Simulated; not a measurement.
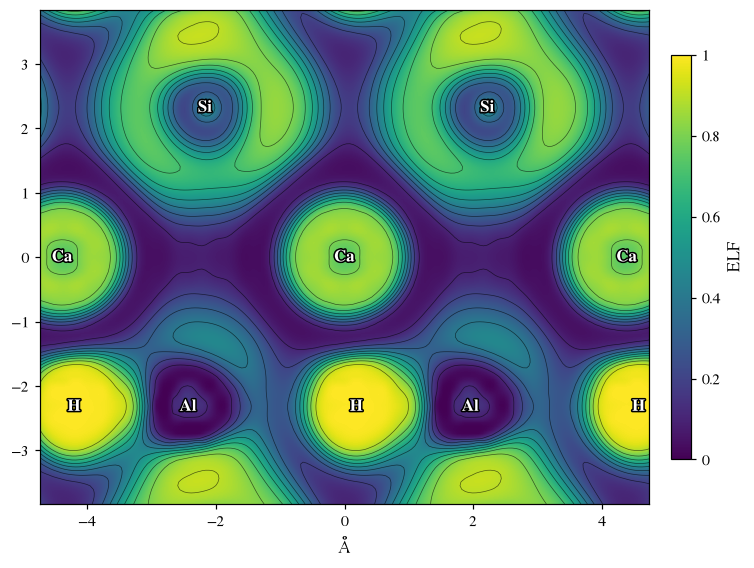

The picture shows: CaAlSiH. ELF on the (110) plane of the conventional cell.

Space group P3m1; a structure from a database of computed crystals, not necessarily the ambient phase; changed on purpose from its base cell (mode 4 frozen in at -0.148 Å, equal normal strain along x, y and z -0.0167); not relaxed (largest force 0.6 eV/Å); computed pressure about 4 GPa in this cell.

Level of theory: DFT LDA, scalar-relativistic, plane waves, PAW.

Question: What do the fields say about this system?

Answer: Atoms in the plane: Ca, Al, Si and H.
Al–H (1.77 Å): the ELF climbs to about 1 towards the hydrogen.
Ca–H (2.33 Å): the ELF climbs to about 1 towards the hydrogen.
Ca–Si (3.17 Å): the ELF peaks at about 0.75 in the valence shell of Si, 1.1 Å from its nucleus, and drops to about 0.05 between the two atoms.
Ca–Si (3.21 Å): the ELF peaks at about 0.75 in the valence shell of Si, 1.0 Å from its nucleus, and drops to about 0.05 between the two atoms.
The features right at Ca lie inside the PAW spheres, where the map follows smoothed inner orbitals and isn't to be read closely.

The LDA single point behind this (4 atoms in its input) took 5.4 s on one thread of Intel Xeon 6975P-C (Granite Rapids), with a peak memory of 0.45 GiB. Launch command: `dft run input.yaml --threads 1 --pin off --max-ram 2048MiB --backend cpu --events-out ev --progress --plain --runs-dir out`. The host was shared with other jobs. The program was a development build.
